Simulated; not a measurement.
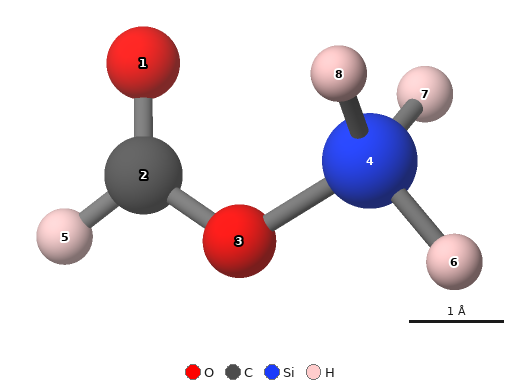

*The starting structure (ball-and-stick view, seen at a tilt; atoms are numbered from 1 in the order of the input).*

Bond lengths as drawn: C–H 1.10 Å, C–O 1.20 to 1.33 Å, H–Si 1.48 Å and O–Si 1.70 Å.

## CH4O2Si: molecular dynamics (part 1 of 2)

System: CH4O2Si.
Method: RKS PBE-d3bj/6-31G*.

The geometry comes from this level: PBE0-D4/def2-TZVP. Figures and captions count atoms from 1; the log counts them from 0 in places.

Input
```yaml
crystal:
  periodic: [false, false, false]
  atoms:
    - {symbol: O, position_ang: [1.337047, -0.236372, 1.278216]}
    - {symbol: C, position_ang: [1.440633, 0.308581, 0.216820]}
    - {symbol: O, position_ang: [0.447523, 0.437913, -0.658683]}
    - {symbol: Si, position_ang: [-1.063326, -0.214129, -0.238184]}
    - {symbol: H, position_ang: [2.367431, 0.765393, -0.158201]}
    - {symbol: H, position_ang: [-1.898063, 0.108479, -1.415721]}
    - {symbol: H, position_ang: [-0.953771, -1.677537, -0.055332]}
    - {symbol: H, position_ang: [-1.585276, 0.450570, 0.975384]}
basis:
  gaussian: {orbitals: "6-31G*"}
hamiltonian: {xc: {name: PBE}, dispersion: d3bj}
md: {timestep: 2 fs, n_steps: 30, ensemble: nve, temperature: 1500, initial_velocities: maxwell_boltzmann, seed: 899}
```

Hardware: 2 threads of Arm Neoverse V2, 23 GiB of memory available, shared host.

Run as:
```bash
dft run in.yaml --threads 2 --pin off --events-out ev --progress --plain --max-ram 4352MiB
```

What the program printed
```
Functional definition: PBE
  name "PBE"
  cite "Perdew, Burke & Ernzerhof, Phys. Rev. Lett. 77, 3865 (1996) doi:10.1103/PhysRevLett.77.3865"
  parent pbe
  parameter kappa = 0.804
  parameter beta = 0.06672455060314922
  exchange = pbe_x(kappa = kappa, mu = beta*pi^2/3)
  correlation = pbe_c(beta = beta)
819 factors; their error is unknown
mean field evaluation 1: about -13059.0732 eV, gradient 5.4e1 eV
mean field evaluation 2: about -13041.7968 eV, gradient 1.1e2 eV
mean field evaluation 4: about -13063.9971 eV, gradient 1.2e1 eV
mean field evaluation 8: about -13064.2492 eV, gradient 1.3e-1 eV
mean field evaluation 16: about -13064.1863 eV, gradient 3.3e-5 eV
mean field -13064.18627511 eV, -480.0999903869 hartree, gradient 3.3e-5 eV, S^2 0.000000; 0 other end points of the search recorded, 0 dependent functions left out
the calculation of the forces begins
reference -13064.18630424 eV, -480.0999914572 hartree; 20, 20 occupied and 52, 52 virtual orbitals, 819 factors
md step     0: t =     0.00 fs  T =  1500.0 K  F+E_penalty+E_count = -13064.32406121 eV  E_kin = 1.163340 eV  conserved = -13063.16072122 eV  (25 SCF iters)
these checks for a lower state are left out or cut short: starts, cluster_reference, orbital_swaps, neighbouring_geometries, increment
819 factors; their error is unknown
mean field -13063.89573095 eV, -480.0893130860 hartree, gradient 1.2e-5 eV, S^2 0.000000; 0 other end points of the search recorded, 0 dependent functions left out
the calculation of the forces begins
reference -13063.89575993 eV, -480.0893141509 hartree; 20, 20 occupied and 52, 52 virtual orbitals, 819 factors
md step     1: t =     2.00 fs  T =  1196.1 K  F+E_penalty+E_count = -13064.03355978 eV  E_kin = 0.927632 eV  conserved = -13063.10592818 eV  (29 SCF iters, 5 dispersion substeps)
[... from here on the SCF iterations and repeated set-up lines of each step are left out, up to the last step ...]
md step     2: t =     4.00 fs  T =   767.0 K  F+E_penalty+E_count = -13063.68024646 eV  E_kin = 0.594844 eV  conserved = -13063.08540247 eV  (29 SCF iters, 5 dispersion substeps)
md step     3: t =     6.00 fs  T =   638.4 K  F+E_penalty+E_count = -13063.60232324 eV  E_kin = 0.495095 eV  conserved = -13063.10722851 eV  (29 SCF iters, 5 dispersion substeps)
md step     4: t =     8.00 fs  T =   487.1 K  F+E_penalty+E_count = -13063.46764045 eV  E_kin = 0.377797 eV  conserved = -13063.08984304 eV  (28 SCF iters, 5 dispersion substeps)
md step     5: t =    10.00 fs  T =   498.4 K  F+E_penalty+E_count = -13063.47340740 eV  E_kin = 0.386578 eV  conserved = -13063.08682981 eV  (29 SCF iters, 5 dispersion substeps)
md step     6: t =    12.00 fs  T =   736.4 K  F+E_penalty+E_count = -13063.67514326 eV  E_kin = 0.571100 eV  conserved = -13063.10404361 eV  (30 SCF iters, 5 dispersion substeps)
md step     7: t =    14.00 fs  T =   900.1 K  F+E_penalty+E_count = -13063.82436954 eV  E_kin = 0.698111 eV  conserved = -13063.12625871 eV  (29 SCF iters, 5 dispersion substeps)
md step     8: t =    16.00 fs  T =   713.2 K  F+E_penalty+E_count = -13063.66223028 eV  E_kin = 0.553150 eV  conserved = -13063.10908005 eV  (28 SCF iters, 5 dispersion substeps)
md step     9: t =    18.00 fs  T =   583.0 K  F+E_penalty+E_count = -13063.52226599 eV  E_kin = 0.452116 eV  conserved = -13063.07014991 eV  (28 SCF iters, 5 dispersion substeps)
md step    10: t =    20.00 fs  T =   890.6 K  F+E_penalty+E_count = -13063.81719932 eV  E_kin = 0.690693 eV  conserved = -13063.12650644 eV  (29 SCF iters, 5 dispersion substeps)
md step    11: t =    22.00 fs  T =   965.3 K  F+E_penalty+E_count = -13063.86845928 eV  E_kin = 0.748685 eV  conserved = -13063.11977383 eV  (28 SCF iters, 5 dispersion substeps)
md step    12: t =    24.00 fs  T =   715.8 K  F+E_penalty+E_count = -13063.64509731 eV  E_kin = 0.555135 eV  conserved = -13063.08996264 eV  (29 SCF iters, 5 dispersion substeps)
md step    13: t =    26.00 fs  T =   657.0 K  F+E_penalty+E_count = -13063.58585717 eV  E_kin = 0.509545 eV  conserved = -13063.07631183 eV  (30 SCF iters, 5 dispersion substeps)
md step    14: t =    28.00 fs  T =   973.2 K  F+E_penalty+E_count = -13063.86356638 eV  E_kin = 0.754801 eV  conserved = -13063.10876502 eV  (29 SCF iters, 5 dispersion substeps)
md step    15: t =    30.00 fs  T =  1136.1 K  F+E_penalty+E_count = -13064.01734672 eV  E_kin = 0.881081 eV  conserved = -13063.13626591 eV  (29 SCF iters, 5 dispersion substeps)
md step    16: t =    32.00 fs  T =   809.8 K  F+E_penalty+E_count = -13063.71694389 eV  E_kin = 0.628065 eV  conserved = -13063.08887881 eV  (29 SCF iters, 5 dispersion substeps)
md step    17: t =    34.00 fs  T =   636.6 K  F+E_penalty+E_count = -13063.58480127 eV  E_kin = 0.493693 eV  conserved = -13063.09110857 eV  (26 SCF iters, 5 dispersion substeps)
md step    18: t =    36.00 fs  T =   749.0 K  F+E_penalty+E_count = -13063.68990745 eV  E_kin = 0.580932 eV  conserved = -13063.10897527 eV  (29 SCF iters, 5 dispersion substeps)
md step    19: t =    38.00 fs  T =   747.7 K  F+E_penalty+E_count = -13063.69375764 eV  E_kin = 0.579918 eV  conserved = -13063.11383950 eV  (27 SCF iters, 5 dispersion substeps)
md step    20: t =    40.00 fs  T =   555.3 K  F+E_penalty+E_count = -13063.52485501 eV  E_kin = 0.430683 eV  conserved = -13063.09417197 eV  (28 SCF iters, 5 dispersion substeps)
md step    21: t =    42.00 fs  T =   473.0 K  F+E_penalty+E_count = -13063.45091825 eV  E_kin = 0.366824 eV  conserved = -13063.08409439 eV  (29 SCF iters, 5 dispersion substeps)
md step    22: t =    44.00 fs  T =   639.0 K  F+E_penalty+E_count = -13063.60322745 eV  E_kin = 0.495619 eV  conserved = -13063.10760884 eV  (28 SCF iters, 5 dispersion substeps)
md step    23: t =    46.00 fs  T =   732.7 K  F+E_penalty+E_count = -13063.67548918 eV  E_kin = 0.568284 eV  conserved = -13063.10720497 eV  (28 SCF iters, 5 dispersion substeps)
md step    24: t =    48.00 fs  T =   899.8 K  F+E_penalty+E_count = -13063.77518814 eV  E_kin = 0.697887 eV  conserved = -13063.07730133 eV  (29 SCF iters, 5 dispersion substeps)
md step    25: t =    50.00 fs  T =  1263.8 K  F+E_penalty+E_count = -13064.12669399 eV  E_kin = 0.980128 eV  conserved = -13063.14656579 eV  (28 SCF iters, 5 dispersion substeps)
md step    26: t =    52.00 fs  T =  1082.1 K  F+E_penalty+E_count = -13063.95306399 eV  E_kin = 0.839268 eV  conserved = -13063.11379648 eV  (28 SCF iters, 5 dispersion substeps)
md step    27: t =    54.00 fs  T =   679.0 K  F+E_penalty+E_count = -13063.60468409 eV  E_kin = 0.526593 eV  conserved = -13063.07809150 eV  (29 SCF iters, 5 dispersion substeps)
md step    28: t =    56.00 fs  T =   652.7 K  F+E_penalty+E_count = -13063.59551035 eV  E_kin = 0.506199 eV  conserved = -13063.08931110 eV  (29 SCF iters, 5 dispersion substeps)
md step    29: t =    58.00 fs  T =   884.7 K  F+E_penalty+E_count = -13063.79244689 eV  E_kin = 0.686146 eV  conserved = -13063.10630078 eV  (28 SCF iters, 5 dispersion substeps)
these checks for a lower state are left out or cut short: starts, cluster_reference, orbital_swaps, neighbouring_geometries, increment
819 factors; their error is unknown
mean field -13063.72946898 eV, -480.0832030713 hartree, gradient 1.7e-5 eV, S^2 0.000000; 0 other end points of the search recorded, 0 dependent functions left out
the calculation of the forces begins
reference -13063.72949789 eV, -480.0832041335 hartree; 20, 20 occupied and 52, 52 virtual orbitals, 819 factors
819 factors; their error is unknown
mean field evaluation 256: about -13063.7941 eV, gradient 4.3e-2 eV
mean field -13063.72946898 eV, -480.0832030713 hartree, gradient 1.7e-5 eV, S^2 0.000000; 1 other end points of the search recorded, 0 dependent functions left out
the calculation of the forces begins
reference -13063.72949789 eV, -480.0832041335 hartree; 20, 20 occupied and 52, 52 virtual orbitals, 819 factors
md step    30: t =    60.00 fs  T =   934.9 K  F+E_penalty+E_count = -13063.86495457 eV  E_kin = 0.725091 eV  conserved = -13063.13986325 eV  (26 SCF iters, 5 dispersion substeps)
```

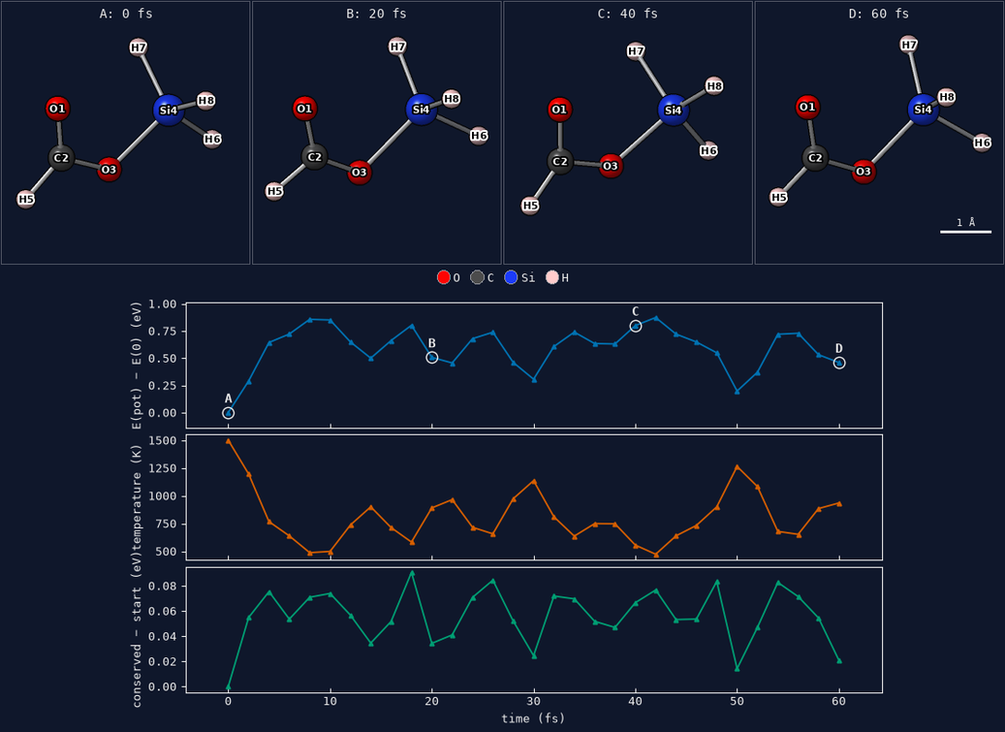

*Frames of the molecular dynamics (ball-and-stick, seen at a tilt) above the curves, on which the letters mark them.*

The trajectory kept here has 31 frames over 60 fs. The temperature starts at 1500 K, ranges from 473 to 1500 K and averages 805 K over the second half. The potential energy ends 0.459 eV above its first value. The conserved quantity stays within 0.091 eV. After an unweighted best fit of the last frame on the first, the root-mean-square displacement is 0.18 Å.

```
Total energy: -13063.86498347 eV, -480.0881831369 hartree
Atom 0 at     1.416661    -0.229737     1.389026 Å, force    -0.443254     2.060036    -3.998758 eV/Å
Atom 1 at     1.443699     0.327945     0.242892 Å, force    -0.423977    -2.208756     1.764275 eV/Å
Atom 2 at     0.436399     0.463209    -0.719346 Å, force     0.369586    -0.909077     1.308479 eV/Å
Atom 3 at    -1.090196    -0.241131    -0.278333 Å, force    -0.970999     1.467026     0.263844 eV/Å
Atom 4 at     2.337994     0.636950    -0.310400 Å, force     0.646772     0.451909     0.500212 eV/Å
Atom 5 at    -2.127178     0.389503    -1.216498 Å, force     0.626735    -0.384227     0.126031 eV/Å
Atom 6 at    -1.305909    -1.693749    -0.173481 Å, force     0.425037    -0.512389    -0.299061 eV/Å
Atom 7 at    -1.349559     0.328980     1.058565 Å, force    -0.229900     0.035478     0.334978 eV/Å
Dipole moment:    -0.084422     0.000652    -0.325444 e Å
```

Trajectory as extended XYZ (Å, eV, eV/Å), 31 frames, from step=0 to step=30
```
8
Properties=species:S:1:pos:R:3:forces:R:3 step=0 time_fs=0.0 energy=-13064.32406 temperature=1500.0
O     1.3370   -0.2364    1.2782   -0.0627  -0.8737   1.7652
C     1.4406    0.3086    0.2168    0.4465   0.5016  -0.7618
O     0.4475    0.4379   -0.6587    0.0526   0.5533  -1.1099
Si   -1.0633   -0.2141   -0.2382   -0.4029  -0.2300   0.2279
H     2.3674    0.7654   -0.1582    0.3006   0.1745  -0.1761
H    -1.8981    0.1085   -1.4157   -0.1529   0.0519  -0.2008
H    -0.9538   -1.6775   -0.0553   -0.0326  -0.2843   0.0331
H    -1.5853    0.4506    0.9754   -0.1486   0.1067   0.2225
8
Properties=species:S:1:pos:R:3:forces:R:3 step=1 time_fs=2.0 energy=-13064.03356 temperature=1196.1
O     1.3408   -0.2488    1.3174    0.6000   1.0498  -2.3622
C     1.4583    0.3079    0.2017   -0.3263  -0.2047   1.5914
O     0.4325    0.4492   -0.6722    1.1030   0.1098  -0.4243
Si   -1.0648   -0.2224   -0.2418   -1.2792   3.1845  -0.4526
H     2.3634    0.8536   -0.2330   -0.5123  -0.6974   0.6741
H    -1.9595    0.1093   -1.4661    0.4901  -0.1341   0.7639
H    -0.9895   -1.5753   -0.0866    0.1607  -3.0668   0.4181
H    -1.4762    0.5176    1.0052   -0.2362  -0.2411  -0.2084
8
Properties=species:S:1:pos:R:3:forces:R:3 step=2 time_fs=4.0 energy=-13063.68025 temperature=767.0
O     1.3461   -0.2587    1.3509    0.9683   2.0717  -4.7266
C     1.4749    0.3067    0.1917   -1.3434  -0.5130   2.8079
O     0.4202    0.4607   -0.6868    1.8511  -0.3214   0.1270
Si   -1.0680   -0.2264   -0.2460   -1.4266   3.4140  -0.3226
H     2.3397    0.9152   -0.2820   -0.5602  -1.1086   1.0927
H    -2.0021    0.1050   -1.4872    0.7512  -0.1761   1.1329
H    -1.0191   -1.5906   -0.1019    0.1362  -2.7914   0.4254
H    -1.3762    0.5754    1.0270   -0.3767  -0.5753  -0.5366
8
Properties=species:S:1:pos:R:3:forces:R:3 step=3 time_fs=6.0 energy=-13063.60232 temperature=638.4
O     1.3536   -0.2636    1.3730    1.0865   2.4483  -5.7400
C     1.4872    0.3037    0.1907   -2.5520  -0.8768   3.4427
O     0.4124    0.4714   -0.7010    2.1954  -0.7224   0.5307
Si   -1.0732   -0.2256   -0.2507   -1.0067   0.8028   0.2281
H     2.2946    0.9342   -0.2891    0.1474  -0.8698   0.9692
H    -2.0160    0.0939   -1.4650    0.6383  -0.0960   0.9712
H    -1.0435   -1.7127   -0.1009    0.0618   0.0391   0.1578
H    -1.2906    0.6111    1.0282   -0.5707  -0.7252  -0.5597
8
Properties=species:S:1:pos:R:3:forces:R:3 step=4 time_fs=8.0 energy=-13063.46764 temperature=487.1
O     1.3638   -0.2627    1.3813    0.9629   2.3454  -5.7334
C     1.4913    0.2980    0.2008   -3.6151  -1.3094   3.6517
O     0.4098    0.4804   -0.7140    2.1942  -1.0746   0.8344
Si   -1.0797   -0.2238   -0.2551   -0.1483  -0.9389   0.8113
H     2.2551    0.9200   -0.2591    1.2009  -0.1504   0.4301
H    -2.0054    0.0792   -1.4055    0.1053   0.1022   0.2717
H    -1.0655   -1.8333   -0.0938    0.0615   1.6686  -0.0033
H    -1.2269    0.6191    1.0080   -0.7613  -0.6430  -0.2625
8
Properties=species:S:1:pos:R:3:forces:R:3 step=5 time_fs=10.0 energy=-13063.47341 temperature=498.4
O     1.3763   -0.2560    1.3757    0.5361   1.6842  -4.5695
C     1.4838    0.2880    0.2226   -3.2250  -0.6950   2.4952
O     0.4126    0.4868   -0.7249    1.9751  -1.3469   1.1158
Si   -1.0865   -0.2232   -0.2583    1.0091  -1.8103   1.3409
H     2.2616    0.9001   -0.2127    1.2486   0.0003   0.1978
H    -1.9908    0.0683   -1.3357   -0.7432   0.3843  -0.7857
H    -1.0852   -1.8900   -0.0869    0.0898   2.1434  -0.0698
H    -1.1923    0.6025    0.9778   -0.8905  -0.3600   0.2754
8
Properties=species:S:1:pos:R:3:forces:R:3 step=6 time_fs=12.0 energy=-13063.67514 temperature=736.4
O     1.3901   -0.2453    1.3591   -0.1950   0.2292  -1.7387
C     1.4659    0.2758    0.2524   -1.1751   1.3369  -0.6281
O     0.4201    0.4899   -0.7332    1.5890  -1.5224   1.4084
Si   -1.0919   -0.2251   -0.2597    1.6066  -1.8896   1.1520
H     2.3159    0.8801   -0.1587    0.0549  -0.5478   0.3325
H    -2.0047    0.0722   -1.2959   -1.0958   0.5062  -1.2235
H    -1.1014   -1.8646   -0.0826    0.1305   1.9256  -0.0837
H    -1.1918    0.5720    0.9581   -0.9150  -0.0381   0.7812
8
Properties=species:S:1:pos:R:3:forces:R:3 step=7 time_fs=14.0 energy=-13063.82437 temperature=900.1
O     1.4035   -0.2340    1.3383   -1.0227  -1.9306   2.5932
C     1.4442    0.2679    0.2803    0.7688   3.5342  -4.7663
O     0.4314    0.4894   -0.7380    1.0519  -1.5873   1.6555
Si   -1.0951   -0.2296   -0.2596    1.0418  -0.5060   0.1456
H     2.3723    0.8392   -0.0919   -0.8222  -0.6313   0.0872
H    -2.0605    0.0955   -1.3030   -0.3823   0.2785  -0.4913
H    -1.1127   -1.7654   -0.0816    0.1743   0.7921  -0.0218
H    -1.2264    0.5402    0.9683   -0.8096   0.0503   0.7979
8
Properties=species:S:1:pos:R:3:forces:R:3 step=8 time_fs=16.0 energy=-13063.66223 temperature=713.2
O     1.4143   -0.2274    1.3238   -1.6699  -3.5008   5.6889
C     1.4250    0.2714    0.2928    1.6670   4.4028  -7.1035
O     0.4453    0.4850   -0.7389    0.4557  -1.5107   1.7564
Si   -1.0968   -0.2348   -0.2592    0.1435   2.5948  -0.5589
H     2.3972    0.7740   -0.0219   -0.7731  -0.0595  -0.5793
H    -2.1309    0.1294   -1.3289    0.5402  -0.0463   0.3724
H    -1.1172   -1.6359   -0.0814    0.1968  -1.7524   0.1878
H    -1.2919    0.5102    1.0091   -0.5602  -0.1279   0.2361
```

Run time: the run behind this (8 atoms in its input) took 26 s (wall time) on 2 threads of Arm Neoverse V2. The machine was shared with other jobs. The program was a development build.
